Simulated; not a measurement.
## Energy of CoPtO₂ along an even scaling of the cell

System: CoPtO₂ (R-3m, 4 atoms in the cell).
Method: Kohn-Sham DFT of a periodic cell, PBE, all-electron LAPW, scalar-relativistic, spin-polarised.

The 7 runs differ only in the geometry, by an even scaling of the cell at fixed fractional positions. The structure derives from a Materials Project entry.

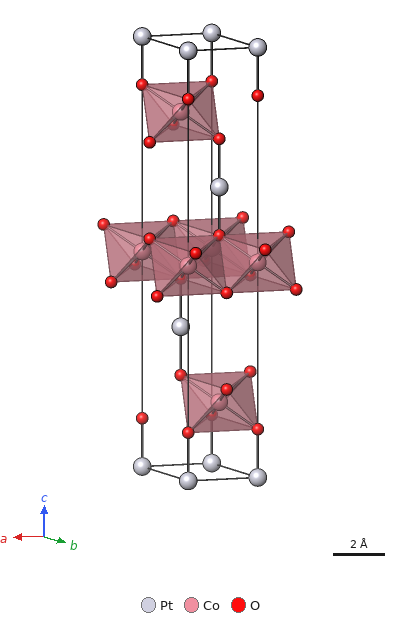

Figure 1. The structure of run 4 (polyhedral view of the cell 3 times as large as that of the calculation, set on its symmetry axes, seen at an oblique angle; polyhedra are completed across the faces of the cell).

**Input of run 4**
```yaml
crystal:
  lattice:
    - [1.4122699173, 0.8153744169, 5.9393891094]
    - [-1.4122699173, 0.8153744169, 5.9393891094]
    - [0.0, -1.6307488338, 5.9393891094]
  atoms:
    - { symbol: Pt, position: [0.0, 0.0, 0.0] }
    - { symbol: Co, position: [0.5, 0.5, 0.5], spin: 2.0 }
    - { symbol: O, position: [0.11224403, 0.11224403, 0.11224403] }
    - { symbol: O, position: [0.88775597, 0.88775597, 0.88775597] }
kpoints:
  mp_grid: { grid: [11, 11, 11] }
scf:
  occupations: { method: fermi_dirac, width: 0.05 }
hamiltonian:
  xc: pbe
  pseudopotentials: { kind: all_electron, lapw: { basis_error: 0.001 } }
magnetization:
  spin_polarized: true
output:
  forces: true
  stress: true
  eigenvalues: true
```

Command:
```bash
dft run input.yaml --threads 4 --pin off --max-ram 12288MiB --backend cpu --events-out ev --progress --plain --runs-dir out
```

Run 6 differs from it as follows:
```diff
-    - [1.4122699173, 0.8153744169, 5.9393891094]
-    - [-1.4122699173, 0.8153744169, 5.9393891094]
-    - [0.0, -1.6307488338, 5.9393891094]
+    - [1.4308545474, 0.8261042581, 6.0175479291]
+    - [-1.4308545474, 0.8261042581, 6.0175479291]
+    - [0.0, -1.6522085162, 6.0175479291]
```

**Results, with one run withheld**

```csv
run,volume per atom (Å³),"free energy per atom, from the lowest run given (meV)",pressure (GPa)
1,9.644,61.87,25.29
2,9.849,34.21,18.06
3,10.054,15.30,11.61
4,10.259,4.18,5.87
5,10.464,0.00,0.76
6,10.669,?,?
7,10.875,9.52,−7.85
```

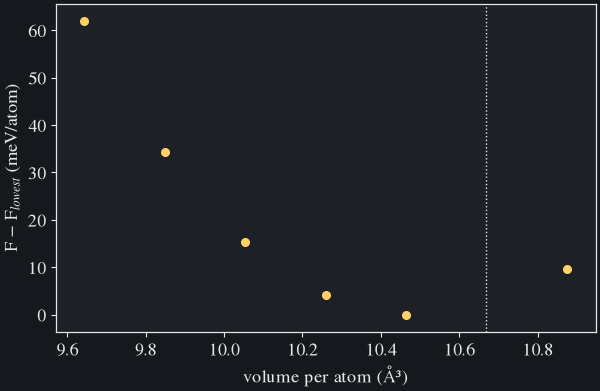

Figure 2. Free energy per atom of the runs given; the dotted line marks run 6.

Fit the runs given and predict run 6.

A cubic polynomial in V^(−2/3) (the Birch–Murnaghan form), fitted to the 6 runs given, misses them by under 0.01 meV per atom. With x = V^(−2/3) − 0.21293 Å⁻², it reads F = 7.7226 + 3613.5 x + 4.2236e+05 x² + 9.2571e+05 x³ (meV per atom). At run 6 it gives 1.99 meV per atom, and the run itself gives 2.00. The slope of the fit gives a pressure −dF/dV of −3.79 GPa there, and the run prints −3.79 GPa. The fit has its minimum at 10.497 Å³ per atom, where V d²F/dV² gives 242 GPa. Cell shape and fractional positions are held, so this is the stiffness under even scaling; the relaxed bulk modulus wasn't computed.

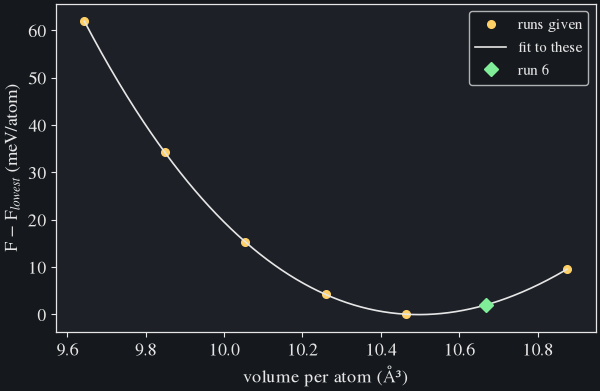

Figure 3. The fit and the withheld run.

**Output, shortened to warnings, some set-up lines, iterations and results (run 6)**
```
WARN: the starting moments were not kept: the SCF closed with an absolute magnetisation of 2.1e-6 μB, where they sum to 2 μB in size (1 site). That is at most 0.1 of that sum. Measured as dr2_m measures the in/out step, that magnetisation stands 4.0e-13 eV from none, at or under the dr2_threshold of 1.0e-7 eV: it is no larger than a step whose dr2_m would equal this threshold. The system may hold …
Basis set: ecut = 449.11173143717406 eV, 903 PW (Γ), FFT grids on a1−a3, a2−a3, a3, exchange–correlation at level 2
Symmetry: 12 space group operations
k-points: 146 of 1331
Initial density: superposition of atomic densities (chi_scale 0.1, normalization cell, long waves kept (reshape's long-wave potential 0.67 eV rms))
[...]
SCF iter   1: F=—  HF=-542972.898321 eV  |F-HF|=—  |Δ(HF+E_count)|=         —  Δρ=8.48e-2 (↑8.48e-2 ↓7.48e-2)  dr2=3.04e1  dr2_m=3.36e-2  M=1.684 μB ∫|m|=2.076 μB  β_m=0.30  …
SCF iter   2: F=—  HF=-542970.319298 eV  |F-HF|=—  |Δ(HF+E_count)|=    2.58e0  Δρ=6.07e-2 (↑6.07e-2 ↓5.40e-2)  dr2=5.13e-1  dr2_m=1.17e0  M=0.040 μB ∫|m|=0.350 μB  β_m=0.29  …
SCF iter   3: F=—  HF=-542970.118668 eV  |F-HF|=—  |Δ(HF+E_count)|=   2.01e-1  Δρ=4.63e-2 (↑3.98e-2 ↓4.63e-2)  dr2=1.18e0  dr2_m=6.23e-1  M=0.124 μB ∫|m|=0.382 μB  β_m=0.07  …
SCF iter   4: F=—  HF=-542970.222211 eV  |F-HF|=—  |Δ(HF+E_count)|=   1.04e-1  Δρ=4.07e-2 (↑3.84e-2 ↓4.07e-2)  dr2=1.64e0  dr2_m=4.47e-1  M=0.148 μB ∫|m|=0.374 μB  β_m=0.09  …
SCF iter   5: F=—  HF=-542970.185567 eV  |F-HF|=—  |Δ(HF+E_count)|=   3.66e-2  Δρ=2.87e-2 (↑2.30e-2 ↓2.87e-2)  dr2=1.49e0  dr2_m=1.52e-1  M=0.144 μB ∫|m|=0.315 μB  β_m=0.27  …
[... 11 lines ...]
SCF iter  17: F=—  HF=-542970.088815 eV  |F-HF|=—  |Δ(HF+E_count)|=   1.63e-9  Δρ=1.24e-6 (↑1.24e-6 ↓1.00e-6)  dr2=2.01e-9  dr2_m=7.81e-11  M=-0.000 μB ∫|m|=0.000 μB  …
SCF iter  18: F=—  HF=-542970.088815 eV  |F-HF|=—  |Δ(HF+E_count)|=   4.07e-9  Δρ=9.01e-7 (↑9.01e-7 ↓8.80e-7)  dr2=2.42e-9  dr2_m=2.61e-11  M=-0.000 μB ∫|m|=0.000 μB  …
SCF iter  19: F=—  HF=-542970.088815 eV  |F-HF|=—  |Δ(HF+E_count)|=   1.51e-9  Δρ=5.58e-7 (↑5.58e-7 ↓5.30e-7)  dr2=1.19e-9  dr2_m=8.86e-12  M=-0.000 μB ∫|m|=0.000 μB  …
SCF iter  20: F=-542970.088815 eV  HF=-542970.088815 eV  |F-HF|=1.05e-9  |Δ(HF+E_count)|=   1.51e-9  Δρ=2.02e-7 (↑1.86e-7 ↓2.02e-7)  dr2=2.39e-10  dr2_m=1.34e-12  M=0.000 μB …
SCF 1 converged in 20 iterations: F = -542970.088815 eV  dr2 = 2.39e-10
WARN: the starting moments were not kept: the SCF closed with an absolute magnetisation of 2.1e-6 μB, where they sum to 2 μB in size (1 site). That is at most 0.1 of that sum. Measured as dr2_m measures the in/out step, that magnetisation stands 4.0e-13 eV from none, at or under the dr2_threshold …
SCF converged after 20 iterations
Magnetization: 0.0000 μB (40.5000 up, 40.5000 down)
Absolute magnetization: 0.0000 μB (∫|ρ↑−ρ↓|)
Spin contamination: 0.0000 ħ² per cell (⟨S²⟩ above its minimum at these occupations)
Per-site moments (μB) at R_I (Å): [(1.0770867220344371e-7, 1.1252115024385163), (-4.49314235595466e-7, 1.056418897599238), (4.1116354632109164e-7, 0.8658310946026956), (4.1116354632109164e-7, 0.8658310946026956)]
Free energy (F): -542970.088815 eV
Harris-Foulkes:  -542970.088815 eV  (|F-HF|=1.05e-9)
Internal energy: -542970.084465 eV  (E = F + TS)
E sigma→0 (E₀):  -542970.086640 eV
Entropy (-TS):   -0.004349 eV (-1.087 meV/atom)
Fermi energy:    17.733847 eV
--- Per-component energies (eV) ---
  E_band       = -8908.318599
  E_kinetic    = 611455.153650
  E_xc         = -11781.518979
  E_electrostatic = -1142643.719137  (all electrons and nuclei)
  E_smearing   = -0.004349  (= −TS)
  E_closure    = 0.000000  (closes the sum)
[...]
```

Warnings of the run: some starting moments were not kept. Spin–orbit coupling is left out, which matters for Pt.

Timing: 7 timed runs behind this (PBE single point; inputs of 4 atoms) took 1.7 to 1.9 min of wall time each (median 1.7 min), on 4 threads of Arm Neoverse V2. The hosts were shared, so the times are rough. The program was a development build.
